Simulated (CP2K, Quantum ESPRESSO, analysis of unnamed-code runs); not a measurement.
# H_i (8-fold void) in LiF (Fm-3m): how far do the levels depend on the basis and the functional? (CP2K)

We place the charge-transition levels of H_i (8-fold void) in LiF (Fm-3m) with atom-centred orbitals, then repeat the energies at other levels of method to see what holds. Model: a cell of 64 host atoms with 1 H put in.

Main program and level: CP2K 2026.2; CP2K Gaussian and plane waves DFT, PBEsol, SR-DZVP basis, GTH potentials; charged supercells in a uniform background, point-charge correction with alignment at far sites; the defect is named by its starting site, which the atom put in leaves on relaxing, at some charges or all; energies and band edges count from a defect-free reference that was run again at each level.

## 1. Set-up

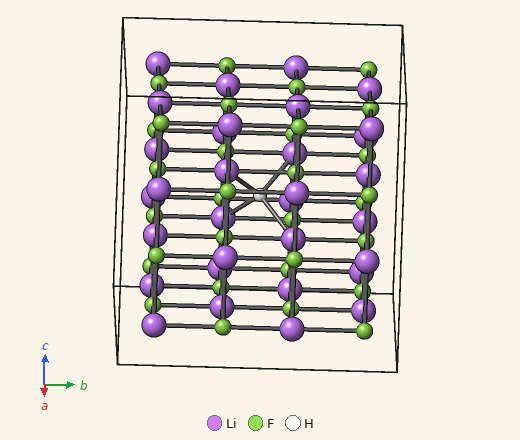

The starting structure, seen slightly off an axis (lithium purple, fluorine green, hydrogen white).

The cell holds 65 atoms: 32 Li, 32 F and 1 H. Its edges and angles: a = 8.167 Å, b = 8.167 Å, c = 8.167 Å, α = 90.0°, β = 90.0°, γ = 90.0°. It derives from LiF (space group Fm-3m). Nearest the centre at fractional (0.624, 0.623, 0.130): H65 at 0.00 Å, F56 at 1.72 Å, Li51 at 1.74 Å, Li52 at 1.74 Å, Li50 at 1.74 Å, F55 at 1.75 Å, F53 at 1.75 Å, F54 at 1.76 Å.

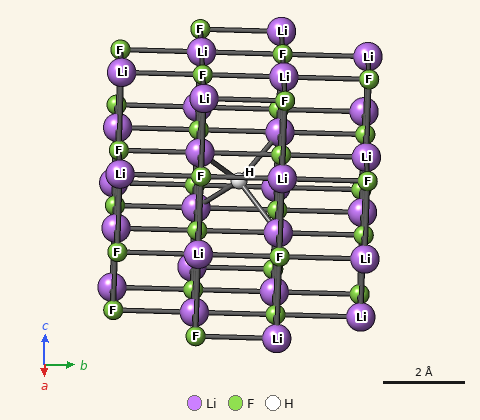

The atoms within 5 Å of the centre.

Known beforehand: the electronic dielectric constant, 2.08, and the static one, 9.41, from a response run on this crystal (DFPT, PBEsol, Quantum ESPRESSO) at that run's own cell.

The cell's shortest repeat is 8.2 Å.

The lattice is that of the generated start and is not relaxed at this level, so the cell is under some stress. The defect cells started from host positions that belonged to a slightly different cell and were relaxed from there (far atoms can keep part of that offset, which is not corrected); the defect-free reference was therefore run again, with its atoms relaxed in this cell from the symmetric sites after random displacements of about 0.02 Å, and all energies, band edges, site potentials and the largest displacements by state count from it. The distances above are those of the first positions.

## 2. Band edges

Levels are counted from the valence top, which comes from the defect-free supercell, zone centre alone; the energy of the host comes from the defect-free supercell at the defects' own k-points, so that the host's part of the sampling error cancels.

The reference run again (same program, basis, grids and k-point as the defect cells; input and log not shown here) gives a total energy of -27618.511 eV, 0.357 eV below the mismatched cell, a highest filled level at -0.681 eV and a lowest empty one at 7.820 eV on its own zero.

The gap at this level is 8.50 eV.

Test of the sampling: at the zone centre alone the host's energy lies 3 meV an atom above its value on a dense mesh of the primitive cell, both taken in plane waves, close enough for the relaxations.

## 3. Relaxing each charge state

Each state starts from the atoms near the defect displaced at random, so that no symmetry of the ideal site is imposed. An odd electron count needs spin polarisation, and the total moment is held fixed to keep the state apart from its neighbours in spin. Charge 0 is shown in full.

defect.inp

```
&GLOBAL
  PROJECT defect
  RUN_TYPE GEO_OPT
  PRINT_LEVEL LOW
&END GLOBAL
&FORCE_EVAL
  METHOD QS
  &DFT
    BASIS_SET_FILE_NAME BASIS_MOLOPT
    POTENTIAL_FILE_NAME GTH_POTENTIALS
    UKS T
    MULTIPLICITY 2
    &MGRID
      CUTOFF 500
      REL_CUTOFF 45
      NGRIDS 5
    &END MGRID
    &QS
      METHOD GPW
      EPS_DEFAULT 1.0E-10
      EXTRAPOLATION USE_PREV_P
    &END QS
    &SCF
      SCF_GUESS ATOMIC
      EPS_SCF 1.0E-5
      MAX_SCF 150
      ADDED_MOS 16 16
      CHOLESKY OFF
      EPS_EIGVAL 1.0E-7
      &DIAGONALIZATION ON
        ALGORITHM STANDARD
      &END DIAGONALIZATION
      &MIXING ON
        METHOD BROYDEN_MIXING
        ALPHA 0.2
        BETA 1.5
        NBUFFER 8
      &END MIXING
      &SMEAR ON
        METHOD FERMI_DIRAC
        ELECTRONIC_TEMPERATURE [K] 116.045
        FIXED_MAGNETIC_MOMENT 1
      &END SMEAR
    &END SCF
    &XC
      &XC_FUNCTIONAL
        &GGA_X_PBE_SOL
        &END GGA_X_PBE_SOL
        &GGA_C_PBE_SOL
        &END GGA_C_PBE_SOL
      &END XC_FUNCTIONAL
    &END XC
    &PRINT
      &KPOINTS ON
      &END KPOINTS
      &MULLIKEN ON
        &EACH
          QS_SCF 0
          GEO_OPT 0
          CELL_OPT 0
          MD 0
        &END EACH
        ADD_LAST NUMERIC
      &END MULLIKEN
      &MO ON
        ENERGIES T
        OCCUPATION_NUMBERS T
        &EACH
          QS_SCF 0
          GEO_OPT 0
          CELL_OPT 0
          MD 0
        &END EACH
        ADD_LAST NUMERIC
      &END MO
      &E_DENSITY_CUBE ON
        STRIDE 2 2 2
        &EACH
          QS_SCF 0
          GEO_OPT 0
          CELL_OPT 0
          MD 0
        &END EACH
        ADD_LAST NUMERIC
      &END E_DENSITY_CUBE
      &V_HARTREE_CUBE ON
        STRIDE 2 2 2
        &EACH
          QS_SCF 0
          GEO_OPT 0
          CELL_OPT 0
          MD 0
        &END EACH
        ADD_LAST NUMERIC
      &END V_HARTREE_CUBE
    &END PRINT
  &END DFT
  &SUBSYS
    &CELL
      A 8.1668544000 0.0000000000 0.0000000000
      B 0.0000000000 8.1668544000 0.0000000000
      C 0.0000000000 0.0000000000 8.1668544000
      PERIODIC XYZ
    &END CELL
    &COORD
      Li  0.0385457281 0.0376028531 0.0384184000
      Li  0.0436079310 2.1028093135 2.0635148358
      Li  2.0814404510 0.0535242749 2.0156266608
      Li  2.0814708015 2.0106121694 0.0355126098
      F   0.0379537281 0.0391098531 2.0545574000
      F   0.0570428759 2.0479158824 -0.0071111455
      F   2.0590813488 -0.0008427819 0.0094144841
      F   2.0745568905 2.0224907218 2.0227945990
      Li  0.0400837281 0.0386168531 4.0710524000
      Li  0.0395397281 2.0543608531 6.0867804000
      Li  2.0554257281 0.0385088531 6.0864784000
      Li  2.0545027281 2.0540638531 4.0705454000
      F   0.0380157281 0.0391998531 6.0866144000
      F   0.0380267281 2.0552488531 4.0705134000
      F   2.0539067281 0.0392198531 4.0704044000
      F   2.0539977281 2.0551698531 6.0865724000
      Li  0.0246077173 4.0381412665 0.0014935595
      Li  0.0707829580 6.0998246934 2.0909094904
      Li  2.0117685893 4.0841021350 2.0758753221
      Li  2.0633352584 6.0376971316 0.0519370103
      F   0.0316227310 4.0225215118 2.0643092081
      F   0.0645865501 6.1276413848 0.0510639648
      F   2.0449971615 4.0908597713 -0.0065994399
      F   2.0560278091 6.0699138462 2.1013702812
      Li  0.0481178680 4.1131305914 4.0456272877
      Li  0.0388167281 6.0860198531 6.0858334000
      Li  2.0471308508 4.0817160448 6.0381748520
      Li  2.0293260627 6.0595832542 4.1044782220
      F   0.0379127281 4.0711098531 6.0866024000
      F   0.0124080363 6.1182608894 4.1002182610
      F   2.0166747615 4.0875250782 4.0995881308
      F   2.0449137897 6.0388705266 6.0953388373
      Li  4.0620085724 -0.0095009814 0.0257054204
      Li  4.0235711609 2.0560526557 2.0357704676
      Li  6.1241015194 0.0674321577 2.0380343064
      Li  6.0958959253 2.1027563027 0.0315562335
      F   4.0248613282 0.0562632682 2.0673194411
      F   4.0972609508 2.0785435201 0.0731886136
      F   6.1166512910 0.0622544383 0.0063757919
      F   6.0464441160 2.0626071276 2.0842336533
      Li  4.0917276846 0.0365032136 4.1168149081
      Li  4.0834007260 2.0173195288 6.0558211073
      Li  6.0873107281 0.0387818531 6.0867204000
      Li  6.1237575483 2.0550309756 4.1053567648
      F   4.0699447281 0.0391358531 6.0865754000
      F   4.1097175881 2.0503515152 4.1006883060
      F   6.0389903034 0.0359314723 4.0858558846
      F   6.1311833849 2.0340563504 6.0822541469
      Li  4.0897713258 4.1005543147 0.0727381574
      Li  4.0353199718 6.0683747423 2.0854094725
      Li  6.0528812809 4.0832958069 2.0212239300
      Li  6.0505564429 6.0539720153 0.0505513824
      F   4.0257871564 4.0549232233 2.0377495043
      F   4.1147297157 6.0889127177 0.0607934489
      F   6.1099830319 4.1100437400 0.0589943299
      F   6.1024826821 6.0567070369 2.0185167614
      Li  4.0685781253 4.0364703825 4.1083035997
      Li  4.0395072221 6.0580216260 6.0594834276
      Li  6.1102886014 4.0488982314 6.1252728626
      Li  6.0414201127 6.0779757111 4.0849998869
      F   4.1076431490 4.0580055806 6.1166593956
      F   4.0949128011 6.0593224828 4.1036501707
      F   6.1105579626 4.0898558456 4.0310878592
      F   6.0849241802 6.0761356766 6.1353518241
      H   5.0533642555 5.0654518769 1.0406997347
    &END COORD
    &KIND Li
      BASIS_SET DZVP-MOLOPT-SR-GTH-q3
      POTENTIAL GTH-PBE-q3
    &END KIND
    &KIND F
      BASIS_SET DZVP-MOLOPT-SR-GTH-q7
      POTENTIAL GTH-PBE-q7
    &END KIND
    &KIND H
      BASIS_SET DZVP-MOLOPT-SR-GTH-q1
      POTENTIAL GTH-PBE-q1
    &END KIND
    &PRINT
      &ATOMIC_COORDINATES ON
      &END ATOMIC_COORDINATES
      &CELL ON
      &END CELL
    &END PRINT
  &END SUBSYS
  &PRINT
    &FORCES ON
    &END FORCES
  &END PRINT
&END FORCE_EVAL
&MOTION
  &GEO_OPT
    OPTIMIZER BFGS
    MAX_ITER 80
    MAX_FORCE [eV*angstrom^-1] 0.04
    RMS_FORCE [eV*angstrom^-1] 0.04
    MAX_DR 5.0E-2
    RMS_DR 3.0E-2
  &END GEO_OPT
  &PRINT
    &TRAJECTORY ON
    &END TRAJECTORY
    &CELL ON
    &END CELL
    &FORCES ON
    &END FORCES
    &RESTART OFF
    &END RESTART
    &RESTART_HISTORY OFF
    &END RESTART_HISTORY
  &END PRINT
&END MOTION
```

Run with:

```console
$ OMP_NUM_THREADS=1 cp2k.psmp -i defect.inp -o defect.out
```

Numbers of over 12 decimals in the logs are rounded to 6 here.

Output:

```text
CP2K| version string:                                       CP2K version 2026.2
 CP2K| Input file name                                                defect.inp

[...]
GLOBAL| Basis set file name                                        BASIS_MOLOPT
 GLOBAL| Potential file name                                      GTH_POTENTIALS
[...]
GLOBAL| Project name                                                     defect
 GLOBAL| Run type                                                        GEO_OPT
[...]
GLOBAL| Total number of message passing processes                             1
 GLOBAL| Number of threads for this process                                    1
[...]
CELL| Volume [angstrom^3]:                                           544.708859
 CELL| Vector a [angstrom]:       8.167     0.000     0.000   |a| =     8.166854
 CELL| Vector b [angstrom]:       0.000     8.167     0.000   |b| =     8.166854
 CELL| Vector c [angstrom]:       0.000     0.000     8.167   |c| =     8.166854
 CELL| Angle (b,c), alpha [degree]:                                    90.000000
 CELL| Angle (a,c), beta  [degree]:                                    90.000000
 CELL| Angle (a,b), gamma [degree]:                                    90.000000
 CELL| Numerically orthorhombic:                                             YES
 CELL| Periodicity                                                           XYZ

[...]
TOTAL NUMBERS AND MAXIMUM NUMBERS

  Total number of            - Atomic kinds:                                   3
                             - Atoms:                                         65
                             - Shell sets:                                    65
                             - Shells:                                       291
                             - Primitive Cartesian functions:                325
                             - Cartesian basis functions:                    645
                             - Spherical basis functions:                    613

  Maximum angular momentum of- Orbital basis functions:                        2
                             - Local part of the GTH pseudopotential:          6
                             - Non-local part of the GTH pseudopotential:      0

 MODULE QUICKSTEP: ATOMIC COORDINATES IN ANGSTROM

   Atom Kind Element         X             Y             Z       Z(eff)     Mass
[... as in the input ...]

 SCF PARAMETERS         Density guess:                                    ATOMIC
                        --------------------------------------------------------
                        max_scf:                                             150
                        max_scf_history:                                       0
                        max_diis:                                              4
                        --------------------------------------------------------
                        eps_scf:                                        1.00E-05
                        eps_scf_history:                                0.00E+00
                        eps_diis:                                       1.00E-01
                        eps_eigval:                                     1.00E-07
                        --------------------------------------------------------
                        level_shift [a.u.]:                             0.000000
                        added MOs                                        16   16
                        --------------------------------------------------------
                        Mixing method:                            BROYDEN_MIXING
                                                charge density mixing in g-space
                        --------------------------------------------------------
                        Smear method:                                FERMI_DIRAC
                        Electronic temperature [K]:                        116.0
                        Electronic temperature [a.u.]:                  3.67E-04
                        Accuracy threshold:                             1.00E-10
                        Fixed magnetic moment set to:                        1.0
                        --------------------------------------------------------
                        No outer SCF

 BFGS| Use rational function optimization for step estimation:                NO
 BFGS| Use model Hessian for initial guess:                                  YES
 BFGS| Restart Hessian:                                                       NO
 BFGS| Trust radius:                                                       0.472

[...]
***                     STARTING GEOMETRY OPTIMIZATION                      ***
 ***                                   BFGS                                  ***
[...]
Extrapolation method: initial_guess

 Spin 1

 Number of electrons:                                                        161
 Number of occupied orbitals:                                                161
 Number of molecular orbitals:                                               177

 Spin 2

 Number of electrons:                                                        160
 Number of occupied orbitals:                                                160
[...]
***                    GEOMETRY OPTIMIZATION COMPLETED                      ***
[...]
write_final_structure: Optimization converged, writing XYZ file gladly:
  defect-FINAL-1_33.xyz

 write_final_structure: Optimization converged, writing CIF file gladly:
  defect-FINAL-1_33.cif

 write_final_structure: Done!

                    Reevaluating energy at the minimum

 Extrapolation method: previous_p

 Spin 1

 Number of electrons:                                                        161
 Number of occupied orbitals:                                                161
 Number of molecular orbitals:                                               177

 Spin 2

 Number of electrons:                                                        160
 Number of occupied orbitals:                                                160
 Number of molecular orbitals:                                               176

 Number of orbital functions:                                                613
 Number of independent orbital functions:                                    613

 SCF WAVEFUNCTION OPTIMIZATION

  Step     Update method    Convergence         Total energy    Change
  ------------------------------------------------------------------------------
     1 Broy./Diag. 0.20E+00     0.00003876     -1015.4009209637 -1.02E+03
     2 Broy./Diag. 0.20E+00     0.00000912     -1015.4028494582 -1.93E-03

  *** SCF run converged in     2 steps ***

  Electronic density on regular grids:       -320.9999999853        0.0000000147
  Core density on regular grids:              320.9999999794       -0.0000000206
  Total charge density on r-space grids:       -0.0000000059
  Total charge density g-space grids:          -0.0000000059

  Overlap energy of the core charge distribution:               7e-14
  Self energy of the core charge distribution:              -2262.516571
  Core Hamiltonian energy:                                    592.048853
  Hartree energy:                                             861.851443
  Exchange-correlation energy:                               -206.786574
  Electronic entropic energy:                                  -0.000000
  Fermi energy:                                                 0.228038

  Total energy:                                             -1015.402849
  Total energy (extrapolated to T->0):                      -1015.402849

 MO| ALPHA EIGENVALUES AND OCCUPATION NUMBERS
 MO|
 MO|  Index      Eigenvalue [a.u.]        Eigenvalue [eV]             Occupation
 [... lower levels ...]
 MO|    152              -0.032075              -0.872801               1.000000
 MO|    153              -0.031627              -0.860614               1.000000
 MO|    154              -0.031575              -0.859186               1.000000
 MO|    155              -0.031347              -0.852988               1.000000
 MO|    156              -0.031001              -0.843586               1.000000
 MO|    157              -0.030910              -0.841109               1.000000
 MO|    158              -0.024263              -0.660233               1.000000
 MO|    159              -0.024221              -0.659077               1.000000
 MO|    160              -0.024189              -0.658209               1.000000
 MO|    161               0.102605               2.792038               1.000000
[...]
MO| Sum:                                                             161.000000
 MO| E(Fermi):            0.283745 a.u.          7.721096 eV
 MO| Band gap:            0.192857 a.u.          5.247906 eV

 MO| BETA EIGENVALUES AND OCCUPATION NUMBERS
 MO|
 MO|  Index      Eigenvalue [a.u.]        Eigenvalue [eV]             Occupation
 [... lower levels ...]
[...]
MO|    172               0.394331              10.730295               0.000000
 MO|    173               0.406801              11.069608               0.000000
 MO|    174               0.406873              11.071581               0.000000
 MO|    175               0.407424              11.086573               0.000000
 MO|    176               0.409465              11.142107               0.000000
 MO| Sum:                                                             160.000000
 MO| E(Fermi):            0.172330 a.u.          4.689348 eV
 MO| Band gap:            0.207123 a.u.          5.636106 eV

  Integrated spin density:                                          1.0000000000
  Integrated absolute spin density:                                 1.0233456333

 The sum of alpha and beta density is written in Cube    file format to the file:

 defect-ELECTRON_DENSITY-1_33.cube

 The spin density is written in Cube    file format to the file:

 defect-SPIN_DENSITY-1_33.cube

 !-----------------------------------------------------------------------------!
                     Mulliken Population Analysis

 #  Atom  Element  Kind  Atomic population (alpha,beta) Net charge  Spin moment
       1     Li       1         1.168970     1.165317     0.665713     0.003653
       2     Li       1         1.167950     1.164690     0.667360     0.003260
       3     Li       1         1.168272     1.164733     0.666995     0.003539
       4     Li       1         1.169172     1.167358     0.663469     0.001814
       5     F        2         3.836937     3.836812    -0.673749     0.000126
       6     F        2         3.837012     3.836935    -0.673947     0.000078
       7     F        2         3.836635     3.836521    -0.673155     0.000114
       8     F        2         3.836352     3.836163    -0.672515     0.000189
       9     Li       1         1.167642     1.158865     0.673493     0.008777
      10     Li       1         1.168165     1.158969     0.672867     0.009196
[...]
61     F        2         3.837934     3.838303    -0.676237    -0.000368
      62     F        2         3.837888     3.838268    -0.676156    -0.000379
      63     F        2         3.837599     3.837991    -0.675590    -0.000393
      64     F        2         3.838093     3.838388    -0.676481    -0.000295
      65     H        3         0.736784     0.130911     0.132306     0.605873
 # Total charge and spin      161.000000   160.000000    -0.000000     1.000000

 !-----------------------------------------------------------------------------!

 ENERGY| Total FORCE_EVAL ( QS ) energy [hartree]          -1015.402849
```

It took 2.8 h on 1 thread of Arm Neoverse V2, shared host; peak memory 2.1 GiB.

The trajectory file begins after the first move, so step 0 below is not the start; the moves count from the displaced start. The last entry is the final structure solved once more.

(Part 1 of 2 ends here.)

[Logs are printed without paths, hosts, clocks, repeated set-up lines and the standing remarks that a program may print on its own settings, such as how far it seeks lower states.]

[Hosts, paths, dates, database ids (printed as entryN), source tags and the programs' standing remarks are cut or masked in the printed files.]

[For some hosts the program warned that the k-mesh of the response run may be too coarse for force constants and the static dielectric constant; such warnings are not shown here.]

[Charge tables in the logs are Mulliken or Hirshfeld populations, whose sizes and signs can differ; where basis functions stand at a vacancy, SIESTA counts their charge against the missing atom's valence.]

[In relaxation paths of CP2K, step 0 can be the structure after the first move, since the trajectory file begins there, and the last row can be the final structure solved once more.]

[This study's Quantum ESPRESSO runs used version 7.5.]
